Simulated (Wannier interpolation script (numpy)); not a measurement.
# Spin Hall conductivity of Rh as the cell is strained

Rhodium (Rh), cubic, space group Fm3̄m (No. 225), a = 3.796 Å. The sum runs over 144 × 144 × 144 k-points of a Wannier model, built from a PBE run with spin–orbit coupling in Quantum ESPRESSO on 6 × 6 × 6 points, with Fermi occupations at 300 K. Here σ^z_xy means spin along z carried along x by a field along y, in units of (ħ/e) S/cm; papers that use ħ/2e print twice the number. The other runs scale all edges of this cell.

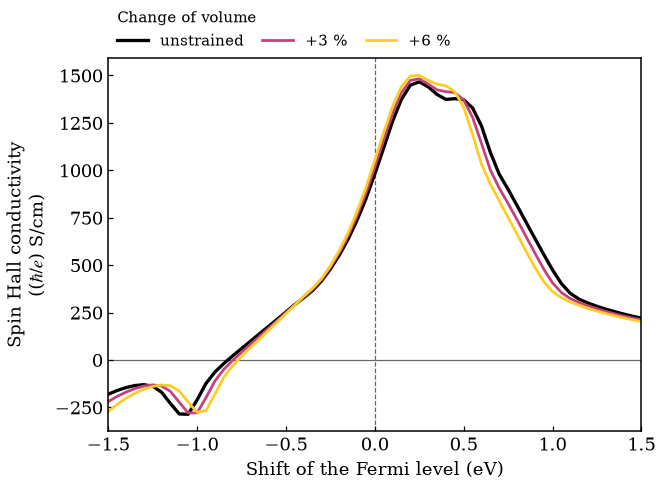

| change of volume | cell volume (Å³) | spin Hall conductivity σ^z_xy at the Fermi level ((ħ/e) S/cm) |
| --- | --- | --- |
| unstrained | 13.67 | 980 |
| +3 % | 14.08 | 1020 |
| +6 % | 14.49 | 1050 |

At the Fermi level the spin Hall conductivity σ^z_xy stays within 980 to 1050 (ħ/e) S/cm over the series. Each curve has its own Fermi level as zero. The sums over the strained cells run over 138 × 138 × 138 or 144 × 144 × 144 points. What impurities add to the effect isn't part of this sum.

Values given without a source come from calculations.

Measured cost of this study's runs, whether or not they are used above (PBE, spin-orbit, Rh, 1 atom, cutoff 1020.4 eV), on shared hosts:

| program | run | k-mesh | hardware | runs | wall time |
| --- | --- | --- | --- | --- | --- |
| Quantum ESPRESSO's pw.x | SCF | 9×9×9 | 8 MPI ranks of Intel Xeon at 2.60GHz (Ice Lake) | 3 | 4.5 to 4.8 s each |
| Quantum ESPRESSO's pw.x | states at fixed density | 6×6×6 | 8 MPI ranks of Intel Xeon at 2.60GHz (Ice Lake) | 3 | 23 to 26 s each |
| Wannier interpolation script | sums over meshes up to 144×144×144 | 6×6×6 | 8 threads of Intel Xeon at 2.60GHz (Ice Lake) | 2 | 20 s each |
| Wannier interpolation script | sums over meshes up to 138×138×138 | 6×6×6 | 8 threads of Intel Xeon at 2.60GHz (Ice Lake) | 1 | 19 s |

Each time is that of one step. Some steps read the files of earlier runs, which need not all be listed here.
